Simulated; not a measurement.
## PtS2: geometry relaxation (part 1 of 3)

System: PtS2 (slab, 12 atoms in the cell).
Method: DFT PBEsol, scalar-relativistic, plane waves, PAW, no spin polarisation.

The structure derives from an entry of the Crystallography Open Database. It belongs to a series of runs on one base structure; here: (0 1 1) slab, atoms relaxed.

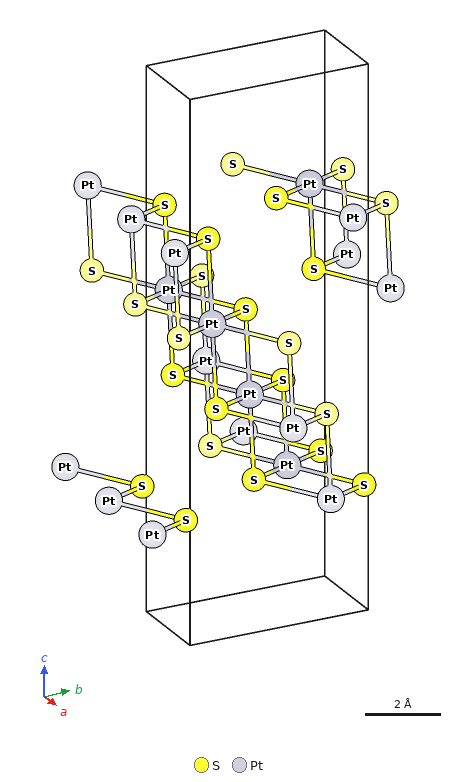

Figure 1. The starting structure (ball-and-stick view of the cell of the calculation, with the vacuum cut short, seen slightly off an axis; neighbours outside the cell are drawn fainter). Near neighbours in the crystal (not all of them lie inside the picture): S has 2 Pt at 2.38 Å; Pt has 5 S at 2.38 Å; S has 3 Pt at 2.38 Å; Pt has 6 S at 2.38 Å.

### Input file
```yaml
crystal:
  lattice:
    - [3.5713268686, 0.0, 0.0]
    - [-1.7856634343, 5.6835056484, 0.0]
    - [0.0, 0.0, 23.2119831312]
  atoms:
    - { symbol: S, position: [0.9896050411, 0.9792100822, 0.3231089717] }
    - { symbol: Pt, position: [0.351933136, 0.7038662721, 0.3323188193] }
    - { symbol: S, position: [0.714261231, 0.428522462, 0.341528667] }
    - { symbol: S, position: [0.3415381771, 0.6830763543, 0.4348964254] }
    - { symbol: Pt, position: [0.7038662721, 0.4077325441, 0.4441062731] }
    - { symbol: S, position: [0.066194367, 0.132388734, 0.4533161208] }
    - { symbol: S, position: [0.6934713132, 0.3869426263, 0.5466838792] }
    - { symbol: Pt, position: [0.0557994081, 0.1115988162, 0.5558937269] }
    - { symbol: S, position: [0.4181275031, 0.8362550061, 0.5651035746] }
    - { symbol: S, position: [0.0454044492, 0.0908088984, 0.658471333] }
    - { symbol: Pt, position: [0.4077325441, 0.8154650883, 0.6676811807] }
    - { symbol: S, position: [0.7700606391, 0.5401212782, 0.6768910283] }
basis:
  ecutwfc: 420
kpoints:
  mp_grid: { grid: [10, 6, 1] }
hamiltonian:
  xc: pbesol
scf:
  occupations: { method: gaussian, width: 0.05 }
output:
  forces: true
  eigenvalues: true
  write_density: true
  write_potential: true
  elf: true
  volumetric_format: npy
relax:
  adjacent_minimum: "off"
  f_tol: 0.02
  max_steps: 60
efield:
  axis: 3
  dipole_correction: true
  ramp_width: 0.04
```

Hardware: 2 threads of Arm Neoverse V2, 24 GiB of memory available, shared host.

Run as:
```bash
dft run input.yaml --threads 2 --pin off --max-ram 5632MiB --backend cpu --events-out ev --progress --plain --runs-dir out
```

### Log
```
Warning: crystal.symmetry: narrowed to the stabiliser of the k-point mesh — unitary ops 2 → 1; excluded 1 operation that carries a point of the 10×6×1 mesh (shift [0, 0, 0]) off the mesh (the run samples exactly the mesh kpoints.mp_grid names, as under crystal.symmetry.detect: false, and its converged state has the mesh's symmetry, not the crystal's; ε∞, the Born charges and the force constants of a linear response (`dielectric:` by the response, `phonons.method: dfpt`) are averaged over those of the crystal's operations that the state keeps within a tolerance, where `mesh_tensors`, `unaveraged_element` or `gamma_mean_max_change_ev_ang2` stands beside them; a row that `dielectric.field_direction` solves alone is averaged likewise, with nothing beside; a Γ-centred mesh of equal divisions is mapped onto itself by every operation and keeps the whole group, as does a half-shifted one under kpoints.further_shifts: images)
Engine: dft, aarch64-unknown-linux-gnu
Pseudopotentials: kind: paw
Pseudopotential: S, paw, valence charge 6, recommended cutoff 420 eV (normal), S.paw
Pseudopotential: Pt, paw, valence charge 18, recommended cutoff 420 eV (normal), Pt.paw
Functional definition: PBEsol
  exchange = pbesol_x
  correlation = pbesol_c
Crystal: 12 atoms, lattice volume = 471.149 Å³
Basis set: ecut = 420 eV, 9111 PW (Γ), exchange–correlation on 48×80×320 points (8 copies of the dense FFT grid, shifted against one another)
Bands: 72, of which v1, the nominal top of the filled ones, is band 60 counted from 1 (59 counted from 0)
Symmetry: 1 space group operations
k-points: 32 of 60 (time reversal used)
Non-local potential: S, projectors of the file, l = 0: 2, l = 1: 2, l = 2: 2
Non-local potential: Pt, projectors of the file, l = 0: 3, l = 1: 2, l = 2: 2, l = 3: 1
PAW form: soft (Blöchl's): semilocal exchange-correlation on the pseudo side does not see the compensation charge
PAW frozen core: S, regenerated for the run's functional, and the local potential with it (the file was generated under x = pbe(κ = 0.804, μ = 0.2195149727645171), c = pbe(β = 0.06672455060314922))
PAW frozen core: Pt, regenerated for the run's functional, and the local potential with it (the file was generated under x = pbe(κ = 0.804, μ = 0.2195149727645171), c = pbe(β = 0.06672455060314922))
PAW one-centre angular grid: S, 110 points (default); XC on 64 Gauss nodes
PAW one-centre angular grid: Pt, 590 points (default); XC on 64 Gauss nodes
Initial density: superposition of atomic densities (neutral atoms: chi_scale 0, normalization atom), corrected by the library's trained network
Initial wavefunctions: pseudopotential atomic-orbital guess
Functional: x = pbesol(κ = 0.804, μ = 0.12345679012345678), c = pbesol(β = 0.046)
SCF iter   1: F=—  HF=-56616.756495 eV  |F-HF|=—  |Δ(HF+E_count)|=         —  Δρ=5.89e-3  dr2=5.64e-1  ethr=1.77e-3  p=-0.000 e·Å  D=-3.96e-12 V/Å  ΔV_dip=0.00 eV  dr2_dipole=9.92e-7  V_vac-E_F(+/−)=5.68/5.68 eV  ⟨swp⟩=9.1  Hψ=11025  notcnv=0  defer=33
efield: sawtooth ramp at fractional position 0.9800 (placed from the atoms, in the widest stretch of the axis that holds none; the zero of the levels goes with the place), width 0.0400; the density the first Hamiltonian is built on has a dipole p = -0.000 e·Å; the dipole correction subtracts the counter field D = -3.96e-12 V/Å, which shifts the + side's vacuum level by +0.00 eV against the − side's; the planar-averaged density in the ramp window peaks in size at 1.9e-5 e/Å³
preconditioner: auto → LDOS  [metal: Δε(μ)=0.010 eV  Ē_g=8.190 eV  σ=0.050 eV  W_gap=0.12  n_scr=78 (ndim 8)  ℏωp=16.0 eV  f_vac=0.509  D(μ)=8.87/eV (n_scr^D=38)  β→1.0]
SCF iter   2: F=—  HF=-56616.709094 eV  |F-HF|=—  |Δ(HF+E_count)|=   4.74e-2  Δρ=3.07e-3  dr2=7.27e-2  ethr=4.70e-4  p=-0.000 e·Å  D=-1.77e-5 V/Å  ΔV_dip=0.00 eV  dr2_dipole=2.70e-6  V_vac-E_F(+/−)=5.71/5.71 eV  ⟨swp⟩=2.7  Hψ=3977  notcnv=0  defer=128
SCF iter   3: F=—  HF=-56616.703359 eV  |F-HF|=—  |Δ(HF+E_count)|=   5.74e-3  Δρ=1.79e-3  dr2=5.20e-2  ethr=6.06e-5  p=0.000 e·Å  D=4.55e-6 V/Å  ΔV_dip=-0.00 eV  dr2_dipole=1.36e-7  V_vac-E_F(+/−)=5.71/5.71 eV  ⟨swp⟩=2.0  Hψ=3815  notcnv=0  defer=128
SCF iter   4: F=—  HF=-56616.694881 eV  |F-HF|=—  |Δ(HF+E_count)|=   8.48e-3  Δρ=5.81e-4  dr2=3.78e-3  ethr=4.33e-5  p=0.000 e·Å  D=1.78e-6 V/Å  ΔV_dip=-0.00 eV  dr2_dipole=1.23e-8  V_vac-E_F(+/−)=5.72/5.72 eV  ⟨swp⟩=2.1  Hψ=3545  notcnv=0  defer=128
SCF iter   5: F=—  HF=-56616.694011 eV  |F-HF|=—  |Δ(HF+E_count)|=   8.70e-4  Δρ=2.21e-4  dr2=4.37e-4  ethr=3.15e-6  p=-0.000 e·Å  D=-2.01e-8 V/Å  ΔV_dip=0.00 eV  dr2_dipole=1.93e-8  V_vac-E_F(+/−)=5.71/5.71 eV  ⟨swp⟩=2.0  Hψ=3553  notcnv=0  defer=128
SCF iter   6: F=—  HF=-56616.693964 eV  |F-HF|=—  |Δ(HF+E_count)|=   4.74e-5  Δρ=7.17e-5  dr2=6.35e-5  ethr=3.64e-7  p=0.000 e·Å  D=1.05e-6 V/Å  ΔV_dip=-0.00 eV  dr2_dipole=5.22e-10  V_vac-E_F(+/−)=5.71/5.71 eV  ⟨swp⟩=2.0  Hψ=3379  notcnv=0  defer=128
iter 7 did not close the SCF: its close was put off until two iterations running show no level that it waits for move by more than its bar (scf_convergence_deferred on its scf_iter line)
SCF iter   7: F=-56616.693959 eV  HF=-56616.693959 eV  |F-HF|=5.13e-7  |Δ(HF+E_count)|=   4.93e-6  Δρ=3.05e-5  dr2=6.50e-6  ethr=8.33e-9  p=0.000 e·Å  D=1.68e-7 V/Å  ΔV_dip=-0.00 eV  dr2_dipole=8.29e-11  V_vac-E_F(+/−)=5.71/5.71 eV  ⟨swp⟩=20.0  Hψ=23941  notcnv=0
iter 8 did not close the SCF: its close was put off until two iterations running show no level that it waits for move by more than its bar (scf_convergence_deferred on its scf_iter line)
SCF iter   8: F=-56616.693963 eV  HF=-56616.693962 eV  |F-HF|=8.20e-7  |Δ(HF+E_count)|=   3.27e-6  Δρ=1.11e-5  dr2=7.95e-7  ethr=5.42e-9  p=0.000 e·Å  D=3.59e-7 V/Å  ΔV_dip=-0.00 eV  dr2_dipole=5.08e-12  V_vac-E_F(+/−)=5.71/5.71 eV  ⟨swp⟩=12.1  Hψ=20136  notcnv=0
SCF iter   9: F=-56616.693963 eV  HF=-56616.693963 eV  |F-HF|=2.33e-7  |Δ(HF+E_count)|=   1.02e-6  Δρ=3.73e-6  dr2=1.10e-7  ethr=6.62e-10  p=0.000 e·Å  D=1.22e-7 V/Å  ΔV_dip=-0.00 eV  dr2_dipole=2.56e-12  V_vac-E_F(+/−)=5.71/5.71 eV  ⟨swp⟩=10.6  Hψ=18694  notcnv=0
SCF 1 converged in 9 iterations: F = -56616.693963 eV  dr2 = 1.10e-7
  greatest PAW one-centre occupation: 1.000 electrons in one spin orbital (limit 2), on the Pt atom at site 7 (counted from 0), in its partial waves of l = 0
relax step   1: F+E_penalty+E_count = -56616.69396316 eV  Δ(F+E_penalty+E_count) = +0.000e0 eV  max|allowed force component| = 1.180e0 eV/Å  Δτ_max = 0.0000 Å  (9 SCF iters, dr2 threshold 1.00e-5 eV, accepted)
Initial density: handed on by an earlier stage of this run
Initial wavefunctions: those handed on with the density
iter 1 solved again at ethr=3.55e-4 eV; its pass at ethr=3.10e-3 eV (dr2=4.26e-1 eV) is discarded
SCF iter   1: F=—  HF=-56617.096125 eV  |F-HF|=—  |Δ(HF+E_count)|=         —  Δρ=1.69e-2  dr2=4.23e-1  ethr=3.55e-4  p=0.000 e·Å  D=1.22e-7 V/Å  ΔV_dip=-0.00 eV  dr2_dipole=5.57e-13  V_vac-E_F(+/−)=5.61/5.61 eV  ⟨swp⟩=1.7  Hψ=9036  notcnv=0  defer=127
efield: sawtooth ramp at fractional position 0.9800 (handed on by an earlier solve), width 0.0400; the density the first Hamiltonian is built on has a dipole p = 0.000 e·Å; the dipole correction subtracts the counter field D = 1.22e-7 V/Å, which shifts the + side's vacuum level by -0.00 eV against the − side's; the planar-averaged density in the ramp window peaks in size at 6.7e-7 e/Å³
preconditioner: auto → LDOS  [metal: Δε(μ)=0.034 eV  Ē_g=8.341 eV  σ=0.050 eV  W_gap=0.35  n_scr=78 (ndim 8)  ℏωp=16.0 eV  f_vac=0.514  D(μ)=4.39/eV (n_scr^D=18)  β→1.0]
SCF iter   2: F=—  HF=-56617.062589 eV  |F-HF|=—  |Δ(HF+E_count)|=   3.35e-2  Δρ=5.55e-3  dr2=2.39e-1  ethr=3.53e-4  p=0.000 e·Å  D=3.89e-5 V/Å  ΔV_dip=-0.00 eV  dr2_dipole=1.60e-6  V_vac-E_F(+/−)=5.72/5.72 eV  ⟨swp⟩=3.0  Hψ=4246  notcnv=0  defer=127
SCF iter   3: F=—  HF=-56617.008244 eV  |F-HF|=—  |Δ(HF+E_count)|=   5.43e-2  Δρ=1.70e-3  dr2=3.02e-2  ethr=1.99e-4  p=-0.000 e·Å  D=-2.27e-5 V/Å  ΔV_dip=0.00 eV  dr2_dipole=2.51e-6  V_vac-E_F(+/−)=5.62/5.62 eV  ⟨swp⟩=2.8  Hψ=4099  notcnv=0  defer=128
SCF iter   4: F=—  HF=-56617.001195 eV  |F-HF|=—  |Δ(HF+E_count)|=   7.05e-3  Δρ=4.79e-4  dr2=1.64e-3  ethr=2.52e-5  p=0.000 e·Å  D=1.58e-6 V/Å  ΔV_dip=-0.00 eV  dr2_dipole=3.08e-8  V_vac-E_F(+/−)=5.65/5.65 eV  ⟨swp⟩=2.0  Hψ=3501  notcnv=0  defer=128
SCF iter   5: F=—  HF=-56617.000730 eV  |F-HF|=—  |Δ(HF+E_count)|=   4.65e-4  Δρ=1.24e-4  dr2=8.40e-5  ethr=1.37e-6  p=0.000 e·Å  D=1.27e-6 V/Å  ΔV_dip=-0.00 eV  dr2_dipole=3.13e-12  V_vac-E_F(+/−)=5.65/5.65 eV  ⟨swp⟩=2.8  Hψ=4769  notcnv=0  defer=128
SCF iter   6: F=-56617.000746 eV  HF=-56617.000750 eV  |F-HF|=4.74e-6  |Δ(HF+E_count)|=   2.08e-5  Δρ=5.07e-5  dr2=2.09e-5  ethr=7.00e-8  p=-0.000 e·Å  D=-7.33e-7 V/Å  ΔV_dip=0.00 eV  dr2_dipole=8.55e-9  V_vac-E_F(+/−)=5.65/5.65 eV  ⟨swp⟩=21.7  Hψ=26025  notcnv=0
SCF 2 converged in 6 iterations: F = -56617.000746 eV  dr2 = 2.09e-5
relax step   2: F+E_penalty+E_count = -56617.00074572 eV  Δ(F+E_penalty+E_count) = -3.068e-1 eV  max|allowed force component| = 4.687e-1 eV/Å  Δτ_max = 0.1934 Å  (6 SCF iters, dr2 threshold 8.71e-5 eV, accepted)
SCF iter   1: F=—  HF=-56617.099045 eV  |F-HF|=—  |Δ(HF+E_count)|=         —  Δρ=9.66e-3  dr2=1.25e-1  ethr=1.05e-3  p=-0.000 e·Å  D=-7.33e-7 V/Å  ΔV_dip=0.00 eV  dr2_dipole=7.86e-9  V_vac-E_F(+/−)=5.64/5.64 eV  ⟨swp⟩=4.1  Hψ=5408  notcnv=0  defer=128
efield: sawtooth ramp at fractional position 0.9800 (handed on by an earlier solve), width 0.0400; the density the first Hamiltonian is built on has a dipole p = -0.000 e·Å; the dipole correction subtracts the counter field D = -7.33e-7 V/Å, which shifts the + side's vacuum level by +0.00 eV against the − side's; the planar-averaged density in the ramp window peaks in size at 1.0e-6 e/Å³
preconditioner: auto → LDOS  [metal: Δε(μ)=0.013 eV  Ē_g=8.361 eV  σ=0.050 eV  W_gap=0.15  n_scr=78 (ndim 8)  ℏωp=16.0 eV  f_vac=0.514  D(μ)=5.49/eV (n_scr^D=24)  β→1.0]
SCF iter   2: F=—  HF=-56617.082638 eV  |F-HF|=—  |Δ(HF+E_count)|=   1.64e-2  Δρ=2.39e-3  dr2=4.06e-2  ethr=1.05e-4  p=-0.000 e·Å  D=-3.36e-6 V/Å  ΔV_dip=0.00 eV  dr2_dipole=8.05e-9  V_vac-E_F(+/−)=5.65/5.65 eV  ⟨swp⟩=2.0  Hψ=4448  notcnv=0  defer=128
SCF iter   3: F=—  HF=-56617.072550 eV  |F-HF|=—  |Δ(HF+E_count)|=   1.01e-2  Δρ=9.18e-4  dr2=7.92e-3  ethr=3.38e-5  p=0.000 e·Å  D=8.34e-6 V/Å  ΔV_dip=-0.00 eV  dr2_dipole=4.07e-7  V_vac-E_F(+/−)=5.64/5.65 eV  ⟨swp⟩=2.0  Hψ=3983  notcnv=0  defer=128
SCF iter   4: F=—  HF=-56617.070180 eV  |F-HF|=—  |Δ(HF+E_count)|=   2.37e-3  Δρ=2.19e-4  dr2=3.46e-4  ethr=6.60e-6  p=-0.000 e·Å  D=-4.42e-7 V/Å  ΔV_dip=0.00 eV  dr2_dipole=2.18e-8  V_vac-E_F(+/−)=5.65/5.65 eV  ⟨swp⟩=2.3  Hψ=3822  notcnv=0  defer=128
SCF iter   5: F=—  HF=-56617.070087 eV  |F-HF|=—  |Δ(HF+E_count)|=   9.33e-5  Δρ=6.19e-5  dr2=3.61e-5  ethr=2.88e-7  p=0.000 e·Å  D=4.75e-7 V/Å  ΔV_dip=-0.00 eV  dr2_dipole=7.49e-9  V_vac-E_F(+/−)=5.65/5.65 eV  ⟨swp⟩=2.5  Hψ=4491  notcnv=0  defer=128
SCF iter   6: F=-56617.070080 eV  HF=-56617.070084 eV  |F-HF|=3.72e-6  |Δ(HF+E_count)|=   3.13e-6  Δρ=2.56e-5  dr2=6.80e-6  ethr=1.14e-8  p=0.000 e·Å  D=3.41e-7 V/Å  ΔV_dip=-0.00 eV  dr2_dipole=4.16e-9  V_vac-E_F(+/−)=5.65/5.65 eV  ⟨swp⟩=21.1  Hψ=23847  notcnv=0
SCF 3 converged in 6 iterations: F = -56617.070080 eV  dr2 = 6.80e-6
  Residual-converged pass: ⟨swp⟩=1.0  Hψ=2432  notcnv=0  max |occ|·‖R‖ = 7.1e-9 eV (tolerance 1.0e-8 eV)  dr2=6.80e-6  dr2_onsite=9.07e-8  max |Δocc| = 1.5e-10
relax step   3: F+E_penalty+E_count = -56617.07008004 eV  Δ(F+E_penalty+E_count) = -6.933e-2 eV  max|allowed force component| = 1.065e-1 eV/Å  Δτ_max = 0.0866 Å  (6 SCF iters, dr2 threshold 1.37e-5 eV, accepted)
```

The PBEsol relaxation behind this (12 atoms in its input) took 7 min of wall time on 2 threads of Arm Neoverse V2. The machine was shared, so the time is rough. The program was a development build.
